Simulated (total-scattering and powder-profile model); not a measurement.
# SiO₂: the same G(r) from short and from long data

SiO₂ (space group I4̄2m, No. 121), a = 9.160 Å and c = 8.231 Å (computed by DFT). G(r) was computed from the structure for X-rays, with the data cut at Q = 12 and 30 Å⁻¹.

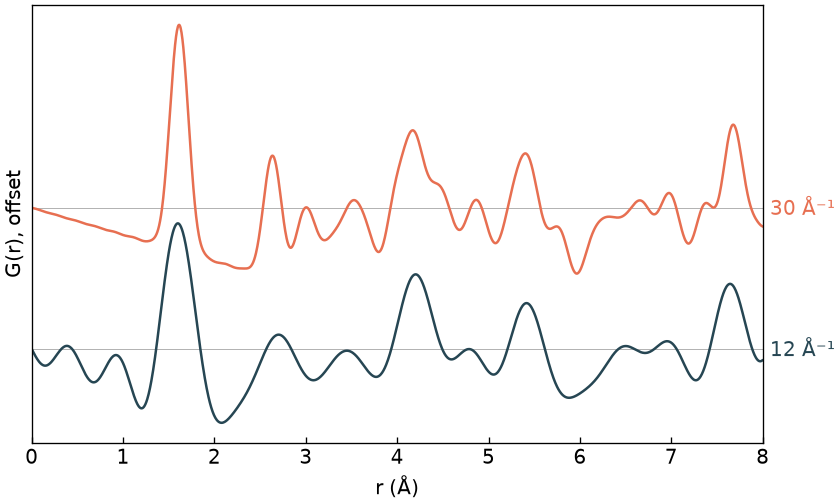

Two distances can be told apart only if they differ by about π/Q_max, which is 0.26 Å at 12 Å⁻¹ and 0.10 Å at 30 Å⁻¹. Thermal motion sets another limit: the pairs at the first distance alone give a peak about 0.23 Å wide, however far the data go. The cut also leaves ripples around every peak, with a period of about 2π/Q_max, 0.52 Å in the lowest curve. They are no distances, though they look like small peaks. This is not the usual form of SiO₂, which has the space group P3₁21.
